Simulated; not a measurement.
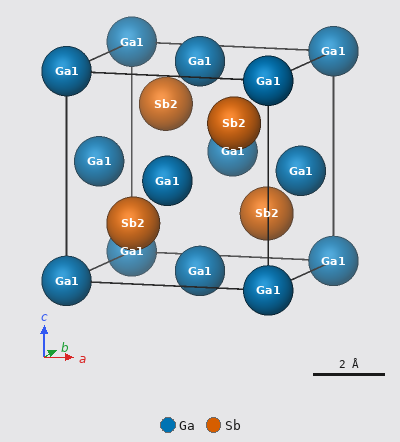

**Figure 1.** The input geometry (spheres-only view of the cell 4 times as large as that of the calculation, set on its symmetry axes, seen slightly off an axis; atoms are numbered from 1 in the order of the input).

## GaSb: phonon calculation (part 1 of 2)

GaSb (F-43m, 2 atoms in the cell), computed with DFT, LDA, all-electron LAPW, scalar-relativistic; harmonic phonons by finite displacements, no spin polarisation.

The structure derives from an entry of the Crystallography Open Database. It belongs to a series of runs on one base structure; here: volume scaled by 0.985. Figures and captions count atoms from 1; the log counts them from 0 in places.

Input file
```yaml
crystal:
  lattice:
    - [0.0, 3.0098397746, 3.0098397746]
    - [3.0098397746, 0.0, 3.0098397746]
    - [3.0098397746, 3.0098397746, 0.0]
  atoms:
    - { symbol: Ga, position: [0.0, 0.0, 0.0] }
    - { symbol: Sb, position: [0.75, 0.75, 0.75] }
kpoints:
  mp_grid: { grid: [10, 10, 10] }
scf:
  occupations: { method: fermi_dirac, width: 0.05 }
hamiltonian:
  xc: lda
  pseudopotentials: { kind: all_electron, lapw: { basis_error: 0.001 } }
phonons:
  qmesh: [2, 2, 2]
  qpath:
    path:
      - [0.0, 0.0, 0.0]
      - [-0.5, -0.5, 0.0]
      - [-0.375, -0.375, 0.25]
      - [-0.375, 0.0, 0.375]
      - [0.0, 0.0, 0.0]
      - [0.0, 0.0, 0.5]
      - [-0.5, -0.25, 0.25]
      - [-0.5, -0.5, 0.0]
    npoints: 6
  temperatures: { t_min: 0, t_max: 1000, t_step: 100 }
```

Launch command:
```bash
dft run input.yaml --threads 1 --pin off --max-ram 3072MiB --backend cpu --events-out ev --progress --plain --runs-dir out
```

The program's output
```
LAPW: plane waves up to 9.059 Å⁻¹, error target 1.0e-3 eV per atom; small_component_spin mean_spin; Ga in spheres of 1.240 Å, 21 of its electrons in bands, Dirac shells []; Sb in spheres of 1.288 Å, 23 of its electrons in bands, Dirac shells [] (how accurate: hamiltonian.pseudopotentials.lapw.basis_error, Limitations)
Engine: dft, x86_64-unknown-linux-gnu
Pseudopotentials: kind: all_electron
Pseudopotential: Ga, LAPW, valence charge 21, lapw/all_electron/scalar/gaussian/Ga, Koelling and Harmon's equation, gaussian nucleus
Pseudopotential: Sb, LAPW, valence charge 23, lapw/all_electron/scalar/gaussian/Sb, Koelling and Harmon's equation, gaussian nucleus
Functional definition: SPW92
  exchange = slater_x
  correlation = pw_c
Crystal: 4 atoms, lattice volume = 109.066 Å³
Basis set: ecut = 312.6976052272732 eV, 1393 PW (Γ), FFT grids on a1, a2, −a1+a2+a3, exchange–correlation at level 2
Bands: 54, of which v1, the nominal top of the filled ones, is band 44 counted from 1 (43 counted from 0)
Symmetry: 16 space group operations
k-points: 63 of 500 (time reversal used)
Non-local potential: Ga, projectors of the file, none
Non-local potential: Sb, projectors of the file, none
Initial density: superposition of atomic densities (chi_scale 0.1, normalization cell, long waves kept (reshape's long-wave potential 0.00 eV rms))
Initial wavefunctions: plane waves of lowest kinetic energy (no species holds an atomic orbital)
Functional: x = slater, c = lda
iter 1 solved again at ethr=7.10e-4 eV; its pass at ethr=1.00e-1 eV (dr2=6.25e-1 eV) is discarded
SCF iter   1: F=—  HF=-458087.974277 eV  |F-HF|=—  |Δ(HF+E_count)|=         —  Δρ=2.29e-2  dr2=6.31e-1  ethr=7.10e-4  ⟨swp⟩=2.8  Hψ=21776  notcnv=0
preconditioner: auto → Resta (q_TF=auto, 2.632 Å⁻¹)  ε∞=2.9  [insulator: Δε(μ)=0.285 eV  Ē_g=15.323 eV  σ=0.050 eV  W_gap=0.87  n_scr=36 (ndim 8)  ℏωp=21.3 eV  f_vac=0.106  D(μ)=0.02/eV (n_scr^D=0)  ε∞_Penn≈2.9]
SCF iter   2: F=—  HF=-458087.806875 eV  |F-HF|=—  |Δ(HF+E_count)|=   1.67e-1  Δρ=1.35e-2  dr2=2.62e-1  ethr=7.10e-4  ⟨swp⟩=2.0  Hψ=10012  notcnv=0  defer=2
SCF iter   3: F=—  HF=-458087.752975 eV  |F-HF|=—  |Δ(HF+E_count)|=   5.39e-2  Δρ=5.51e-3  dr2=4.96e-2  ethr=2.97e-4  ⟨swp⟩=2.0  Hψ=10019  notcnv=0  defer=2
iter 4 solved again at ethr=2.69e-6 eV; its pass at ethr=5.64e-5 eV (dr2=2.37e-3 eV) is discarded
SCF iter   4: F=—  HF=-458087.717451 eV  |F-HF|=—  |Δ(HF+E_count)|=   3.55e-2  Δρ=1.13e-3  dr2=2.36e-3  ethr=2.69e-6  ⟨swp⟩=2.0  Hψ=16379  notcnv=0
SCF iter   5: F=—  HF=-458087.717315 eV  |F-HF|=—  |Δ(HF+E_count)|=         —  Δρ=4.69e-4  dr2=3.66e-4  ethr=2.68e-6  ⟨swp⟩=2.0  Hψ=9391  notcnv=0
the basis was enlarged: its passes take 104.3 KiB over the memory plan, 1 of 1 planned eigensolver slots
SCF iter   6: F=—  HF=-458087.717173 eV  |F-HF|=—  |Δ(HF+E_count)|=   1.42e-4  Δρ=2.14e-4  dr2=4.79e-5  ethr=4.16e-7  ⟨swp⟩=2.0  Hψ=9393  notcnv=0
SCF iter   7: F=—  HF=-458087.717201 eV  |F-HF|=—  |Δ(HF+E_count)|=   2.80e-5  Δρ=4.41e-5  dr2=2.13e-6  ethr=5.44e-8  ⟨swp⟩=2.9  Hψ=9507  notcnv=0
SCF iter   8: F=—  HF=-458087.717203 eV  |F-HF|=—  |Δ(HF+E_count)|=   1.98e-6  Δρ=4.10e-6  dr2=2.53e-8  ethr=2.42e-9  ⟨swp⟩=3.0  Hψ=9693  notcnv=0
SCF iter   9: F=—  HF=-458087.717203 eV  |F-HF|=—  |Δ(HF+E_count)|=   4.95e-9  Δρ=9.56e-7  dr2=1.32e-9  ethr=2.87e-11  ⟨swp⟩=3.0  Hψ=9882  notcnv=0
SCF iter  10: F=-458087.717203 eV  HF=-458087.717203 eV  |F-HF|=1.75e-10  |Δ(HF+E_count)|=   1.57e-9  Δρ=2.35e-7  dr2=1.19e-10  ethr=4.59e-12 (applied; sched 1.50e-12)  ⟨swp⟩=2.6  Hψ=9452  notcnv=0
SCF 1 converged in 10 iterations: F = -458087.717203 eV  dr2 = 1.19e-10
Symmetry: 4 space group operations
k-points: 108 of 500 (time reversal used)
Initial density: handed on by an earlier stage of this run
Initial wavefunctions: plane waves of lowest kinetic energy (no species holds an atomic orbital; no wavefunctions were taken with the density)
iter 1 solved again at ethr=1.09e-7 eV; its pass at ethr=1.00e-1 eV (dr2=9.57e-5 eV) is discarded
SCF iter   1: F=—  HF=-458087.716724 eV  |F-HF|=—  |Δ(HF+E_count)|=         —  Δρ=2.25e-4  dr2=6.77e-5  ethr=1.09e-7  ⟨swp⟩=5.4  Hψ=49457  notcnv=0
preconditioner: auto → Resta (q_TF=auto, 2.632 Å⁻¹)  ε∞=2.5  [insulator: Δε(μ)=0.153 eV  Ē_g=21.989 eV  σ=0.050 eV  W_gap=0.61  n_scr=36 (ndim 8)  ℏωp=26.6 eV  f_vac=0.178  D(μ)=0.04/eV (n_scr^D=0)  ε∞_Penn≈2.5]
SCF iter   2: F=—  HF=-458087.716706 eV  |F-HF|=—  |Δ(HF+E_count)|=   1.86e-5  Δρ=1.15e-4  dr2=1.43e-5  ethr=7.70e-8  ⟨swp⟩=2.0  Hψ=16099  notcnv=0
iter 3 solved again at ethr=5.72e-10 eV; its pass at ethr=1.63e-8 eV (dr2=5.03e-7 eV) is discarded
SCF iter   3: F=—  HF=-458087.716702 eV  |F-HF|=—  |Δ(HF+E_count)|=   3.31e-6  Δρ=2.18e-5  dr2=5.01e-7  ethr=5.72e-10  ⟨swp⟩=2.0  Hψ=27974  notcnv=0
SCF iter   4: F=—  HF=-458087.716702 eV  |F-HF|=—  |Δ(HF+E_count)|=   1.96e-8  Δρ=4.11e-6  dr2=2.82e-8  ethr=5.69e-10  ⟨swp⟩=2.0  Hψ=16100  notcnv=0
SCF iter   5: F=—  HF=-458087.716702 eV  |F-HF|=—  |Δ(HF+E_count)|=   3.04e-8  Δρ=1.82e-6  dr2=5.41e-9  ethr=3.20e-11  ⟨swp⟩=2.1  Hψ=16115  notcnv=0
SCF iter   6: F=—  HF=-458087.716702 eV  |F-HF|=—  |Δ(HF+E_count)|=   4.13e-9  Δρ=8.90e-7  dr2=1.21e-9  ethr=6.14e-12  ⟨swp⟩=2.0  Hψ=16099  notcnv=0
SCF iter   7: F=-458087.716702 eV  HF=-458087.716702 eV  |F-HF|=1.75e-10  |Δ(HF+E_count)|=  7.57e-10  Δρ=3.13e-7  dr2=1.47e-10  ethr=4.47e-12 (applied; sched 1.37e-12)  ⟨swp⟩=2.0  Hψ=16099  notcnv=0
SCF 2 converged in 7 iterations: F = -458087.716702 eV  dr2 = 1.47e-10
Symmetry: 2 space group operations
k-points: 141 of 500 (time reversal used)
iter 1 solved again at ethr=1.71e-7 eV; its pass at ethr=1.00e-1 eV (dr2=1.50e-4 eV) is discarded
SCF iter   1: F=—  HF=-458087.716852 eV  |F-HF|=—  |Δ(HF+E_count)|=         —  Δρ=2.64e-4  dr2=1.22e-4  ethr=1.71e-7  ⟨swp⟩=5.3  Hψ=64038  notcnv=0
preconditioner: auto → Resta (q_TF=auto, 2.632 Å⁻¹)  ε∞=2.5  [insulator: Δε(μ)=0.153 eV  Ē_g=21.989 eV  σ=0.050 eV  W_gap=0.62  n_scr=36 (ndim 8)  ℏωp=26.6 eV  f_vac=0.178  D(μ)=0.04/eV (n_scr^D=0)  ε∞_Penn≈2.5]
SCF iter   2: F=—  HF=-458087.716813 eV  |F-HF|=—  |Δ(HF+E_count)|=   3.89e-5  Δρ=1.22e-4  dr2=1.96e-5  ethr=1.39e-7  ⟨swp⟩=2.0  Hψ=21014  notcnv=0
iter 3 solved again at ethr=9.82e-10 eV; its pass at ethr=2.23e-8 eV (dr2=8.64e-7 eV) is discarded
SCF iter   3: F=—  HF=-458087.716807 eV  |F-HF|=—  |Δ(HF+E_count)|=   5.77e-6  Δρ=2.87e-5  dr2=8.63e-7  ethr=9.82e-10  ⟨swp⟩=2.0  Hψ=36415  notcnv=0
SCF iter   4: F=—  HF=-458087.716807 eV  |F-HF|=—  |Δ(HF+E_count)|=   1.17e-7  Δρ=6.32e-6  dr2=4.21e-8  ethr=9.80e-10  ⟨swp⟩=2.1  Hψ=21023  notcnv=0
SCF iter   5: F=—  HF=-458087.716807 eV  |F-HF|=—  |Δ(HF+E_count)|=   8.79e-9  Δρ=1.55e-6  dr2=3.37e-9  ethr=4.79e-11  ⟨swp⟩=2.0  Hψ=21014  notcnv=0
SCF iter   6: F=—  HF=-458087.716807 eV  |F-HF|=—  |Δ(HF+E_count)|=   5.18e-9  Δρ=8.81e-7  dr2=1.03e-9  ethr=4.62e-12 (applied; sched 3.83e-12)  ⟨swp⟩=3.0  Hψ=21478  notcnv=0
SCF iter   7: F=-458087.716807 eV  HF=-458087.716807 eV  |F-HF|=1.75e-10  |Δ(HF+E_count)|=   1.22e-9  Δρ=2.46e-7  dr2=9.12e-11  ethr=4.47e-12 (applied; sched 1.17e-12)  ⟨swp⟩=2.0  Hψ=21014  notcnv=0
SCF 3 converged in 7 iterations: F = -458087.716807 eV  dr2 = 9.12e-11
iter 1 solved again at ethr=2.04e-7 eV; its pass at ethr=1.00e-1 eV (dr2=1.80e-4 eV) is discarded
SCF iter   1: F=—  HF=-458087.716735 eV  |F-HF|=—  |Δ(HF+E_count)|=         —  Δρ=2.57e-4  dr2=1.54e-4  ethr=2.04e-7  ⟨swp⟩=5.3  Hψ=48963  notcnv=0
preconditioner: auto → Resta (q_TF=auto, 2.632 Å⁻¹)  ε∞=2.5  [insulator: Δε(μ)=0.153 eV  Ē_g=21.989 eV  σ=0.050 eV  W_gap=0.62  n_scr=36 (ndim 8)  ℏωp=26.6 eV  f_vac=0.177  D(μ)=0.04/eV (n_scr^D=0)  ε∞_Penn≈2.5]
SCF iter   2: F=—  HF=-458087.716695 eV  |F-HF|=—  |Δ(HF+E_count)|=   3.94e-5  Δρ=1.21e-4  dr2=1.76e-5  ethr=1.75e-7  ⟨swp⟩=2.0  Hψ=16099  notcnv=0
SCF iter   3: F=—  HF=-458087.716692 eV  |F-HF|=—  |Δ(HF+E_count)|=   3.82e-6  Δρ=4.23e-5  dr2=1.97e-6  ethr=2.00e-8  ⟨swp⟩=2.1  Hψ=16107  notcnv=0
iter 4 solved again at ethr=1.08e-10 eV; its pass at ethr=2.24e-9 eV (dr2=9.54e-8 eV) is discarded
SCF iter   4: F=—  HF=-458087.716691 eV  |F-HF|=—  |Δ(HF+E_count)|=   1.92e-7  Δρ=8.20e-6  dr2=9.47e-8  ethr=1.08e-10  ⟨swp⟩=2.0  Hψ=27878  notcnv=0
SCF iter   5: F=—  HF=-458087.716691 eV  |F-HF|=—  |Δ(HF+E_count)|=   4.78e-8  Δρ=3.26e-6  dr2=2.37e-8  ethr=1.08e-10  ⟨swp⟩=2.3  Hψ=16132  notcnv=0
SCF iter   6: F=—  HF=-458087.716691 eV  |F-HF|=—  |Δ(HF+E_count)|=   1.85e-8  Δρ=1.51e-6  dr2=3.35e-9  ethr=2.69e-11  ⟨swp⟩=2.0  Hψ=16099  notcnv=0
SCF iter   7: F=-458087.716691 eV  HF=-458087.716691 eV  |F-HF|=4.07e-10  |Δ(HF+E_count)|=  9.90e-10  Δρ=4.34e-7  dr2=2.66e-10  ethr=4.50e-12 (applied; sched 3.81e-12)  ⟨swp⟩=2.0  Hψ=16102  notcnv=0
SCF 4 converged in 7 iterations: F = -458087.716691 eV  dr2 = 2.66e-10
iter 1 solved again at ethr=1.63e-7 eV; its pass at ethr=1.00e-1 eV (dr2=1.43e-4 eV) is discarded
SCF iter   1: F=—  HF=-458087.716799 eV  |F-HF|=—  |Δ(HF+E_count)|=         —  Δρ=2.68e-4  dr2=1.18e-4  ethr=1.63e-7  ⟨swp⟩=5.3  Hψ=64097  notcnv=0
SCF iter   2: F=—  HF=-458087.716764 eV  |F-HF|=—  |Δ(HF+E_count)|=   3.57e-5  Δρ=1.28e-4  dr2=2.01e-5  ethr=1.34e-7  ⟨swp⟩=2.0  Hψ=21014  notcnv=0
iter 3 solved again at ethr=1.46e-9 eV; its pass at ethr=2.29e-8 eV (dr2=1.28e-6 eV) is discarded
SCF iter   3: F=—  HF=-458087.716758 eV  |F-HF|=—  |Δ(HF+E_count)|=   5.28e-6  Δρ=3.35e-5  dr2=1.28e-6  ethr=1.46e-9  ⟨swp⟩=2.0  Hψ=36389  notcnv=0
SCF iter   4: F=—  HF=-458087.716758 eV  |F-HF|=—  |Δ(HF+E_count)|=   1.67e-7  Δρ=7.01e-6  dr2=5.90e-8  ethr=1.46e-9  ⟨swp⟩=2.0  Hψ=21015  notcnv=0
SCF iter   5: F=—  HF=-458087.716758 eV  |F-HF|=—  |Δ(HF+E_count)|=   2.68e-9  Δρ=1.81e-6  dr2=4.91e-9  ethr=6.70e-11  ⟨swp⟩=2.0  Hψ=21014  notcnv=0
SCF iter   6: F=—  HF=-458087.716758 eV  |F-HF|=—  |Δ(HF+E_count)|=   8.67e-9  Δρ=1.04e-6  dr2=1.41e-9  ethr=5.58e-12  ⟨swp⟩=3.0  Hψ=21995  notcnv=0
SCF iter   7: F=-458087.716758 eV  HF=-458087.716758 eV  |F-HF|=1.16e-10  |Δ(HF+E_count)|=  3.49e-10  Δρ=2.97e-7  dr2=1.17e-10  ethr=4.47e-12 (applied; sched 1.60e-12)  ⟨swp⟩=2.0  Hψ=21014  notcnv=0
SCF 5 converged in 7 iterations: F = -458087.716758 eV  dr2 = 1.17e-10
Basis set: ecut = 312.6976052272732 eV, 1401 PW (Γ), FFT grids on a1, a2, −a2+a3, exchange–correlation at level 2
Symmetry: 12 space group operations
k-points: 58 of 500 (time reversal used)
iter 1 solved again at ethr=7.10e-4 eV; its pass at ethr=1.00e-1 eV (dr2=6.25e-1 eV) is discarded
SCF iter   1: F=—  HF=-458087.974274 eV  |F-HF|=—  |Δ(HF+E_count)|=         —  Δρ=2.29e-2  dr2=6.31e-1  ethr=7.10e-4  ⟨swp⟩=2.8  Hψ=20024  notcnv=0
preconditioner: auto → Resta (q_TF=auto, 2.632 Å⁻¹)  ε∞=2.9  [insulator: Δε(μ)=0.285 eV  Ē_g=15.326 eV  σ=0.050 eV  W_gap=0.87  n_scr=28 (ndim 8)  ℏωp=21.3 eV  f_vac=0.103  D(μ)=0.02/eV (n_scr^D=0)  ε∞_Penn≈2.9]
SCF iter   2: F=—  HF=-458087.806866 eV  |F-HF|=—  |Δ(HF+E_count)|=   1.67e-1  Δρ=1.35e-2  dr2=2.62e-1  ethr=7.10e-4  ⟨swp⟩=2.0  Hψ=9222  notcnv=0  defer=1
SCF iter   3: F=—  HF=-458087.752972 eV  |F-HF|=—  |Δ(HF+E_count)|=   5.39e-2  Δρ=5.51e-3  dr2=4.96e-2  ethr=2.97e-4  ⟨swp⟩=2.0  Hψ=9223  notcnv=0
iter 4 solved again at ethr=2.69e-6 eV; its pass at ethr=5.64e-5 eV (dr2=2.37e-3 eV) is discarded
SCF iter   4: F=—  HF=-458087.717451 eV  |F-HF|=—  |Δ(HF+E_count)|=   3.55e-2  Δρ=1.13e-3  dr2=2.36e-3  ethr=2.69e-6  ⟨swp⟩=2.0  Hψ=15057  notcnv=0
SCF iter   5: F=—  HF=-458087.717315 eV  |F-HF|=—  |Δ(HF+E_count)|=         —  Δρ=4.68e-4  dr2=3.66e-4  ethr=2.68e-6  ⟨swp⟩=2.0  Hψ=8647  notcnv=0
the basis was enlarged: its passes take 104.3 KiB over the memory plan, 1 of 1 planned eigensolver slots
SCF iter   6: F=—  HF=-458087.717173 eV  |F-HF|=—  |Δ(HF+E_count)|=   1.42e-4  Δρ=2.14e-4  dr2=4.79e-5  ethr=4.16e-7  ⟨swp⟩=2.0  Hψ=8647  notcnv=0
SCF iter   7: F=—  HF=-458087.717201 eV  |F-HF|=—  |Δ(HF+E_count)|=   2.80e-5  Δρ=4.41e-5  dr2=2.13e-6  ethr=5.44e-8  ⟨swp⟩=2.9  Hψ=8749  notcnv=0
SCF iter   8: F=—  HF=-458087.717203 eV  |F-HF|=—  |Δ(HF+E_count)|=   1.98e-6  Δρ=4.10e-6  dr2=2.52e-8  ethr=2.42e-9  ⟨swp⟩=3.0  Hψ=8930  notcnv=0
SCF iter   9: F=—  HF=-458087.717203 eV  |F-HF|=—  |Δ(HF+E_count)|=   5.41e-9  Δρ=9.59e-7  dr2=1.33e-9  ethr=2.87e-11  ⟨swp⟩=3.0  Hψ=9102  notcnv=0
SCF iter  10: F=-458087.717203 eV  HF=-458087.717203 eV  |F-HF|=0.00e0  |Δ(HF+E_count)|=   1.51e-9  Δρ=2.55e-7  dr2=1.36e-10  ethr=4.56e-12 (applied; sched 1.51e-12)  ⟨swp⟩=2.6  Hψ=8697  notcnv=0
SCF 6 converged in 10 iterations: F = -458087.717203 eV  dr2 = 1.36e-10
iter 1 solved again at ethr=1.80e-7 eV; its pass at ethr=1.00e-1 eV (dr2=1.58e-4 eV) is discarded
```

Cost: the LDA phonon run behind this took 21 min of wall time on one thread of Intel Xeon 6975P-C (Granite Rapids), with a peak memory of 1.6 GiB. The host was shared, so the time is rough. The program was a development build.
